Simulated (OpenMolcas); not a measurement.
# Multiconfigurational calculation for I²⁺

System: I²⁺.
Method: state-averaged SS-CASPT2, IPEA shift 0.25, imaginary shift 0.1 hartree, closed shells 5s correlated, active space 3 electrons in the shell 5p, basis ANO-RCC-VTZP, DKH2 scalar Hamiltonian, spin-orbit coupling by RASSI with atomic mean-field integrals (OpenMolcas).

## Input
```
&GATEWAY
Coord
1

I 0.0 0.0 0.0
Basis=ANO-RCC-VTZP
Group=XYZ
NoMove
AngMom=0.0 0.0 0.0
AMFI
&SEWARD
&RASSCF
FileOrb=start.orb
Symmetry=2
Spin=4
nActEl=3 0 0
Inactive=15 9
Ras2=0 3
CIRoot=1 1 1
SDav=1
CIMx=300
Iter=120 100
PrWF=0.3
OrbListing=Nothing
MaxOrb=0
Atom
>>> COPY $Project.JobIph JOB001
&RASSCF
FileOrb=start.orb
Symmetry=2
Spin=2
nActEl=3 0 0
Inactive=15 9
Ras2=0 3
CIRoot=8 8 1
SDav=8
CIMx=300
Iter=120 100
PrWF=0.3
OrbListing=Nothing
MaxOrb=0
Atom
>>> COPY $Project.JobIph JOB002
&RASSI
NrOfJobIphs=2 1 8
1
1 2 3 4 5 6 7 8
IphNames
JOB001
JOB002
EJob
SpinOrbit
DIPRint=1.0
SOCoupling=1000.0
Subsets=2
MEES
Property=10
'ANGMOM' 1 'ANGMOM' 2 'ANGMOM' 3 'MLTPL  1' 1 'MLTPL  1' 2 'MLTPL  1' 3
'AMFI' 1 'AMFI' 2 'AMFI' 3 'MLTPL  2' 6
SOProperty=3
'ANGMOM' 1 'ANGMOM' 2 'ANGMOM' 3
>>> COPY JOB001 $Project.JobIph
&CASPT2
Multistate=1 1
Frozen=14 9
IPEA=0.25
Imaginary=0.1
MaxIter=60
WThr=0.0 0.3 0.05
PrWF=0.5
NoMix
>>> COPY JOB002 $Project.JobIph
&CASPT2
Multistate=8 1 2 3 4 5 6 7 8
Frozen=14 9
IPEA=0.25
Imaginary=0.1
MaxIter=60
WThr=0.0 0.3 0.05
PrWF=0.5
NoMix
```

The file start.orb holds starting orbitals from an earlier step. A driver script formed the levels outside the program, from RASSI's spin-orbit matrix and the CASPT2 energies (for multi-state variants, the effective Hamiltonian), averaged over the components of each term or state. The log and the time are those of the CASPT2 step.

Hardware: 1 CPU thread, shared host.

## Log (extracts)
```
--- CASPT2 ---
Orbital specifications:
      -----------------------

      Symmetry species                           1   2
                                                ag  au
      Frozen orbitals                           14   9
      Inactive orbitals                          1   0
      Active orbitals                            0   3
      Secondary orbitals                        21  20
      Deleted orbitals                           0   0
      Number of basis functions                 36  32
Type of calculation                        SS-CASPT2
      Fock operator                              state-specific
      IPEA shift                                 0.25
      Real shift                                 0.00
      Imaginary shift                            0.10
      The input orbitals will be transformed to quasi-canonical
Reference energy:       -7109.8600821302
      E2 (Non-variational):      -0.0649217772
      Shift correction:          -0.0001440836
      E2 (Variational):          -0.0650658608
      Total energy:           -7109.9251479909
      Residual norm:              0.0000001786
      Reference weight:           0.97217
      Contributions to the CASPT2 correlation energy
      Active & Virtual Only:         -0.0149481233
      One Inactive Excited:          -0.0430228734
      Two Inactive Excited:          -0.0069507805
::    CASPT2 Root  1     Total energy:  -7109.92514799
--- CASPT2 ---
Orbital specifications:
      -----------------------

      Symmetry species                           1   2
                                                ag  au
      Frozen orbitals                           14   9
      Inactive orbitals                          1   0
      Active orbitals                            0   3
      Secondary orbitals                        21  20
      Deleted orbitals                           0   0
      Number of basis functions                 36  32
Type of calculation                        MS-CASPT2
      Fock operator                              state-specific
      IPEA shift                                 0.25
      Real shift                                 0.00
      Imaginary shift                            0.10
      The input orbitals will be transformed to quasi-canonical
Reference energy:       -7109.7809247867
      E2 (Non-variational):      -0.0797215972
      Shift correction:          -0.0002209542
      E2 (Variational):          -0.0799425514
      Total energy:           -7109.8608673381
      Residual norm:              0.0000000959
      Reference weight:           0.96250
      Contributions to the CASPT2 correlation energy
      Active & Virtual Only:         -0.0260895814
      One Inactive Excited:          -0.0465540083
      Two Inactive Excited:          -0.0070780075
Reference energy:       -7109.7809247867
      E2 (Non-variational):      -0.0800337863
      Shift correction:          -0.0002233616
      E2 (Variational):          -0.0802571479
      Total energy:           -7109.8611819346
      Residual norm:              0.0000000965
      Reference weight:           0.96223
      Contributions to the CASPT2 correlation energy
      Active & Virtual Only:         -0.0261598033
      One Inactive Excited:          -0.0467959755
      Two Inactive Excited:          -0.0070780075
::    CASPT2 Root  1     Total energy:  -7109.86086734
::    CASPT2 Root  2     Total energy:  -7109.86118193
::    CASPT2 Root  3     Total energy:  -7109.86115164
::    CASPT2 Root  4     Total energy:  -7109.86126609
::    CASPT2 Root  5     Total energy:  -7109.86081623
::    CASPT2 Root  6     Total energy:  -7109.81442576
::    CASPT2 Root  7     Total energy:  -7109.81440436
::    CASPT2 Root  8     Total energy:  -7109.81440554
::    MS-CASPT2 Root  1     Total energy:  -7109.86231806
::    MS-CASPT2 Root  2     Total energy:  -7109.86157116
::    MS-CASPT2 Root  3     Total energy:  -7109.86120457
::    MS-CASPT2 Root  4     Total energy:  -7109.86090078
::    MS-CASPT2 Root  5     Total energy:  -7109.85929294
::    MS-CASPT2 Root  6     Total energy:  -7109.81460980
::    MS-CASPT2 Root  7     Total energy:  -7109.81440290
::    MS-CASPT2 Root  8     Total energy:  -7109.81421867
```

## Spin-orbit levels, grouped by J and assigned

| Configuration | Level | E (cm⁻¹) | LS purity (%) | Landé g |
| --- | --- | --- | --- | --- |
| 5p³ | ⁴S°₃/₂ | 0 | 93 | 1.948 |
| 5p³ | ²D°₃/₂ | 12,870 | 82 | 0.920 |
| 5p³ | ²D°₅/₂ | 15,600 | 100 | 1.200 |
| 5p³ | ²P°₁/₂ | 25,840 | 100 | 0.666 |
| 5p³ | ²P°₃/₂ | 30,100 | 80 | 1.268 |

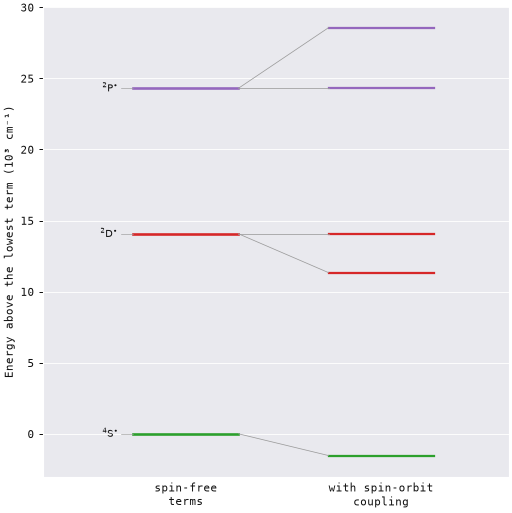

Fig. 1: Terms of I III (I²⁺) without and with spin-orbit coupling; the J values are left off. ⁴S° (at 0) gives the one level J = 3/2; ²D° (at 14,100 cm⁻¹) splits over 2,730 cm⁻¹ into J = 3/2, 5/2 from the bottom up (normal); ²P° (at 24,300 cm⁻¹) splits over 4,260 cm⁻¹ into J = 1/2, 3/2 from the bottom up (normal). The ground level lies 1,530 cm⁻¹ below the lowest term.

## Key numbers

- outcome: converged
- lowest level: 5p³ ⁴S°₃/₂
- first excited level: 5p³ ²D°₃/₂, 12,865 cm⁻¹
- energy of the lowest spin-free term: −7109.92515 hartree
- energy of the lowest spin-orbit level: −7109.93213 hartree
- CASPT2 correlation energy: −0.0651 hartree
- largest spread among components of a term: 98.7 cm⁻¹
- lowest reference weight: 0.960
- wall time: 1.3 s

## Remarks

The components of ²D°, which symmetry makes degenerate, are split by 99 cm⁻¹ in CASPT2. This is an artefact; the levels of such states rest on averages and are uncertain by about as much. The run is of multi-state type; this report uses its single-state energies. To bear in mind: closed s shell leaves the highest p terms too high.
